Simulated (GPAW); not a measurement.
# Energy loss in Ge at growing momentum

Germanium (Ge), space group Fd3̄m (No. 227), with a = 5.658 Å. GPAW computed the loss function with LDA in the random-phase approximation, with local fields, on 11 × 11 × 11 k-points and with Lorentzian lines of 0.30 eV full width. Each curve belongs to one momentum that the fast electron hands over, and is widened by a Gaussian of 0.8 eV, much as a spectrometer would do.

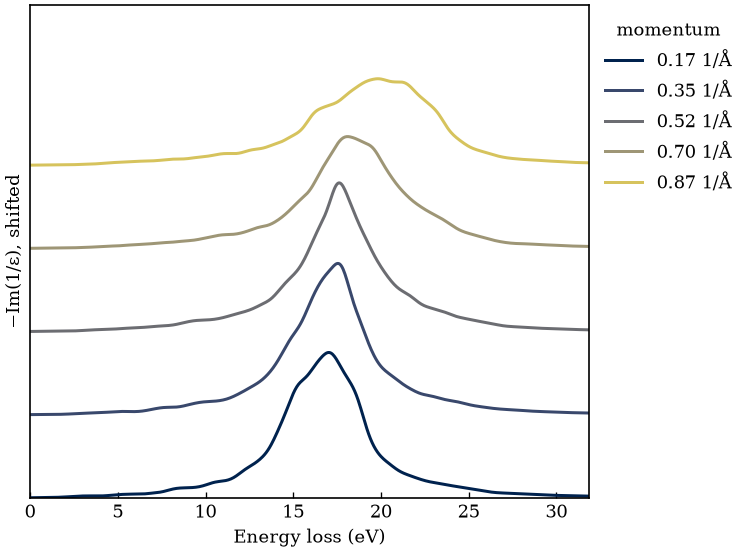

```
momentum (1/Å)  highest point (eV)  its height
          0.17                17.1        3.59
          0.35                17.6        3.73
          0.52                17.6        3.67
          0.70                18.1        2.76
          0.87                19.9        2.13
```

The highest point moves up with momentum, from 17.1 to 19.9 eV. Such a step can come from weight that passes from one maximum to another, rather than from one excitation that shifts. The momentum points along a body diagonal of the cube.

Small ripples in the curves can come from the mesh.

Wall times in the study that this comes from, which may hold more runs than are used here (GPAW, LDA, Ge, 2 atoms, cutoff 500 eV), all on 1 thread of Intel Xeon at 2.50GHz (Skylake/Cascade Lake), shared host:

| run | k-mesh | local-field cutoff | wall time |
| --- | --- | --- | --- |
| SCF | 7×7×7 | – | 11 s |
| states at fixed density | 11×11×11 | – | 2.8 min |
| loss spectrum | 11×11×11 | 50 eV | 2.9 min |

Each time is that of one step. Some steps read the files of earlier runs, which need not all be listed here.
